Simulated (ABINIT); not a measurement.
# Cu: optical-spectrum calculation (part 1 of 2)

System: Cu (P6₃/mmc, 2 atoms in the cell).
Method: Kohn-Sham DFT of a periodic cell, LDA, PseudoDojo NC SR LDA v0.4.1 standard, no spin polarisation (ABINIT 10.8.3).

The structure derives from a Materials Project entry.

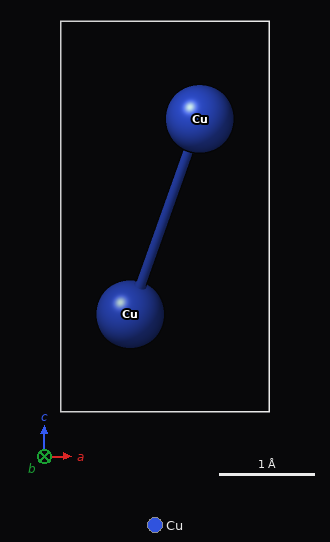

The input geometry (ball-and-stick view of the cell of the calculation, along the b axis). An atom can appear more than once, as a periodic image.

The input:
```
ndtset 3

pp_dirpath "./"
pseudos "Cu.upf"

acell 2.5340966698 2.5340966698 4.112571 Angstrom
rprim
     1.0000000000     0.0000000000     0.0000000000
    -0.5000000000     0.8660254038     0.0000000000
     0.0000000000     0.0000000000     1.0000000000
ntypat 1
znucl 29
natom 2
typat 1 1
xred
            2/3            1/3            3/4
            1/3            2/3            1/4

ecut 1251.723767 eV

ngkpt 20 20 12
nshiftk 1
shiftk 0.0 0.0 0.5
istwfk *1

ixc 7

occopt 6
tsmear 0.2 eV

nstep 80

iomode 3
prteig 0
prtebands 0

nband1 23
tolvrs1 1.0e-12
prtden1 1
prtwf1 0
kptopt1 1

iscf2 -3
getden2 1
nband2 31
nbdbuf2 4
tolwfr2 1.0e-12
nstep2 120
prtden2 0
kptopt2 1

optdriver3 8
wfk_task3 "wfk_optics_fullbz"
getwfk3 2
nband3 27
kptopt3 1
prtevk3 1
inclvkb3 2
```

File optic.abi:
```
&FILES
 ddkfile_1 = 'runo_DS3_1_EVK.nc',
 ddkfile_2 = 'runo_DS3_2_EVK.nc',
 ddkfile_3 = 'runo_DS3_3_EVK.nc',
 wfkfile = 'runo_DS3_WFK.nc'
/
&PARAMETERS
 broadening = 0.007350,
 domega = 0.002,
 maxomega = 0.8,
 scissor = 0.000000,
 tolerance = 0.002
/
&COMPUTATIONS
 num_lin_comp = 2,
 lin_comp = 11,33,
 num_nonlin_comp = 0
/
```

Hardware: 4 threads of Intel Xeon (Granite Rapids), 32 GiB of memory available, shared host.

Command:
```bash
mpirun --bind-to none -np 4 abinit run.abi > log 2>&1
optic optic.abi > optic.log 2>&1
```

The program's output:
```
.Version 10.8.3 of ABINIT
 DATASET    1 : space group P6_3/m m c (#194); Bravais hP (primitive hexag.)
================================================================================
 Values of the parameters that define the memory need for DATASET  1.
     intxc =       0    ionmov =       0      iscf =       7    lmnmax =       6
     lnmax =       6     mgfft =      48  mpssoang =       3    mqgrid =    3001
     natom =       2  nloc_mem =       1    nspden =       1   nspinor =       1
    nsppol =       1      nsym =      24    n1xccc =    2501    ntypat =       1
    occopt =       6   xclevel =       1
       mpw =        2328          nfft =       43200          nkpt =         264
================================================================================
================================================================================

 DATASET    2 : space group P6_3/m m c (#194); Bravais hP (primitive hexag.)
================================================================================
 Values of the parameters that define the memory need for DATASET  2.
     intxc =       0    ionmov =       0      iscf =      -3    lmnmax =       6
     lnmax =       6     mgfft =      48  mpssoang =       3    mqgrid =    3001
     natom =       2  nloc_mem =       1    nspden =       1   nspinor =       1
    nsppol =       1      nsym =      24    n1xccc =    2501    ntypat =       1
    occopt =       6   xclevel =       1
       mpw =        2328          nfft =       43200          nkpt =         264
================================================================================
================================================================================

 DATASET    3 : space group P6_3/m m c (#194); Bravais hP (primitive hexag.)
================================================================================
 Values of the parameters that define the memory need for DATASET  3.
     intxc =       0    ionmov =       0      iscf =       7    lmnmax =       6
     lnmax =       6     mgfft =      48  mpssoang =       3    mqgrid =    3001
     natom =       2  nloc_mem =       1    nspden =       1   nspinor =       1
    nsppol =       1      nsym =      24    n1xccc =    2501    ntypat =       1
    occopt =       6   xclevel =       1
       mpw =        2328          nfft =       43200          nkpt =         264
================================================================================
================================================================================

--------------------------------------------------------------------------------
------------- Echo of variables that govern the present computation ------------
--------------------------------------------------------------------------------
 -outvars: echo values of preprocessed input variables --------
            acell      4.7887486825E+00  4.7887486825E+00  7.7716328634E+00 Bohr
              amu      6.35460000E+01
             ecut      4.60000000E+01 Hartree
           getden1          0
           getden2          1
           getden3          0
           getwfk1          0
           getwfk2          0
           getwfk3          2
             iscf1          7
             iscf2         -3
             iscf3          7
              ixc           7
           jdtset        1    2    3
                       outvar_i_n : Printing only first  50 k-points.
         kptrlatt       20    0    0      0   20    0      0    0   12
          kptrlen      9.32595944E+01
            natom           2
            nband1         23
            nband2         31
            nband3         27
           nbdbuf1          0
           nbdbuf2          4
           nbdbuf3          0
           ndtset           3
            ngfft          30      30      48
             nkpt         264
            nstep1         80
            nstep2        120
            nstep3         80
             nsym          24
           ntypat           1
                       prtocc : prtvol=0, do not print more k-points.
                       prtocc : prtvol=0, do not print more k-points.
                       prtocc : prtvol=0, do not print more k-points.
           occopt           6
        optdriver1          0
        optdriver2          0
        optdriver3          8
           prtden1          1
           prtden2          0
           prtden3          1
        prtebands           0
           prteig           0
           prtevk1          0
           prtevk2          0
           prtevk3          1
            prtwf1          0
            prtwf2          1
            prtwf3          1
            rprim      1.0000000000E+00  0.0000000000E+00  0.0000000000E+00
                      -5.0000000000E-01  8.6602540380E-01  0.0000000000E+00
                       0.0000000000E+00  0.0000000000E+00  1.0000000000E+00
           shiftk      0.00000000E+00  0.00000000E+00  5.00000000E-01
          spgroup         194
           tolvrs1     1.00000000E-12
           tolvrs2     0.00000000E+00
           tolvrs3     0.00000000E+00
           tolwfr1     0.00000000E+00
           tolwfr2     1.00000000E-12
           tolwfr3     0.00000000E+00
           tsmear      7.34986444E-03 Hartree
            typat      1  1
         wfk_task1          0
         wfk_task2          0
         wfk_task3          7
                       outvars : Printing only first  50 k-points.
           xangst      1.2670483349E+00  7.3153069724E-01  3.0844282500E+00
                       2.4271379184E-17  1.4630613945E+00  1.0281427500E+00
            xcart      2.3943743412E+00  1.3823926705E+00  5.8287246475E+00
                       4.5866259356E-17  2.7647853410E+00  1.9429082158E+00
             xred      6.6666666667E-01  3.3333333333E-01  7.5000000000E-01
                       3.3333333333E-01  6.6666666667E-01  2.5000000000E-01
            znucl       29.00000

================================================================================

 chkinp: Checking input parameters for consistency, jdtset=   1.

 chkinp: Checking input parameters for consistency, jdtset=   2.

 chkinp: Checking input parameters for consistency, jdtset=   3.

================================================================================
== DATASET  1 ==================================================================

--- !DatasetInfo
iteration_state: {dtset: 1, }
dimensions: {natom: 2, nkpt: 264, mband: 23, nsppol: 1, nspinor: 1, nspden: 1, mpw: 2328, }
cutoff_energies: {ecut:  46.0, pawecutdg:  -1.0, }
electrons: {nelect:   3.80000000E+01, charge:   0.00000000E+00, occopt:   6.00000000E+00, tsmear:   7.34986444E-03, }
meta: {optdriver: 0, ionmov: 0, optcell: 0, iscf: 7, paral_kgb: 0, }
...

 Exchange-correlation functional for the present dataset will be:
  LDA: Perdew-Wang 92 LSD fit to Ceperley-Alder data - ixc=7
  J.P.Perdew and Y.Wang, PRB 45, 13244 (1992)

 Real(R)+Recip(G) space primitive vectors, cartesian coordinates (Bohr,Bohr^-1):
 R(1)=  4.7887487  0.0000000  0.0000000  G(1)=  0.2088228  0.1205639  0.0000000
 R(2)= -2.3943743  4.1471780  0.0000000  G(2)=  0.0000000  0.2411278  0.0000000
 R(3)=  0.0000000  0.0000000  7.7716329  G(3)=  0.0000000  0.0000000  0.1286731
 Unit cell volume ucvol=  1.5434302E+02 bohr^3
 Angles (23,13,12)=  9.00000000E+01  9.00000000E+01  1.20000000E+02 degrees

 getcut: wavevector=  0.0000  0.0000  0.0000  ngfft=  30  30  48
         ecut(hartree)=     46.000   => boxcut(ratio)=   2.02295

--- Pseudopotential description ------------------------------------------------
- pspini: atom type   1  psp file is ./Cu.upf
  29.00000  19.00000  180309                  znucl, zion, pspdat
12 -1012 2 -1 1456                            pspcod,pspxc,lmax,lloc,mmax
     nproj     2     2     2

   1.65361699E+03                                ecore*ucvol(ha*bohr**3)
--------------------------------------------------------------------------------

================================================================================

--- !BeginCycle
iteration_state: {dtset: 1, }
solver: {iscf: 7, nstep: 80, nline: 4, wfoptalg: 0, }
tolerances: {tolvrs: 1.00E-12, }
...

     iter   Etot(hartree)      deltaE(h)  residm     vres2
 ETOT  1  -377.90170131729    -3.779E+02 6.559E-01 9.893E+02
 ETOT  2  -377.97306328834    -7.136E-02 8.533E-02 2.723E+03
 ETOT  3  -378.89475111172    -9.217E-01 3.609E-02 8.477E+01
 ETOT  4  -378.91634141594    -2.159E-02 8.298E-03 2.031E+01
 ETOT  5  -378.92157847568    -5.237E-03 3.358E-03 4.837E+00
 ETOT  6  -378.92321700707    -1.639E-03 2.686E-03 3.167E-02
 ETOT  7  -378.92322782936    -1.082E-05 1.375E-03 1.011E-03
 ETOT  8  -378.92322816640    -3.370E-07 1.677E-03 5.582E-05
 ETOT  9  -378.92322818569    -1.929E-08 1.839E-03 3.774E-08
 ETOT 10  -378.92322818571    -1.825E-11 5.909E-04 4.252E-11
 ETOT 11  -378.92322818571    -2.842E-12 3.924E-04 4.993E-11
 ETOT 12  -378.92322818571    -6.821E-13 4.694E-04 1.069E-13

 At SCF step   12       vres2   =  1.07E-13 < tolvrs=  1.00E-12 =>converged.

 Cartesian components of stress tensor (hartree/bohr^3)
  sigma(1 1)=  3.05371416E-04  sigma(3 2)=  0.00000000E+00
  sigma(2 2)=  3.05371413E-04  sigma(3 1)=  0.00000000E+00
  sigma(3 3)=  2.55447455E-04  sigma(2 1)=  0.00000000E+00

--- !ResultsGS
iteration_state: {dtset: 1, }
comment   : Summary of ground state results
lattice_vectors:
- [  4.7887487,   0.0000000,   0.0000000, ]
- [ -2.3943743,   4.1471780,   0.0000000, ]
- [  0.0000000,   0.0000000,   7.7716329, ]
lattice_lengths: [   4.78875,    4.78875,    7.77163, ]
lattice_angles: [ 90.000,  90.000, 120.000, ] # degrees, (23, 13, 12)
lattice_volume:   1.5434302E+02
convergence: {deltae: -6.821E-13, res2:  1.069E-13, residm:  4.694E-04, diffor: null, }
etotal    :  -3.78923228E+02
entropy   :   0.00000000E+00
fermie    :   3.65593816E-01
cartesian_stress_tensor: # hartree/bohr^3
- [  3.05371416E-04,   0.00000000E+00,   0.00000000E+00, ]
- [  0.00000000E+00,   3.05371413E-04,   0.00000000E+00, ]
- [  0.00000000E+00,   0.00000000E+00,   2.55447455E-04, ]
pressure_GPa:  -8.4947E+00
xred      :
- [  6.6667E-01,   3.3333E-01,   7.5000E-01, Cu]
- [  3.3333E-01,   6.6667E-01,   2.5000E-01, Cu]
cartesian_forces: # hartree/bohr
- [ -0.00000000E+00,  -0.00000000E+00,  -0.00000000E+00, ]
- [ -0.00000000E+00,  -0.00000000E+00,  -0.00000000E+00, ]
force_length_stats: {min:   0.00000000E+00, max:   0.00000000E+00, mean:   0.00000000E+00, }
...

 Integrated electronic density in atomic spheres:
```
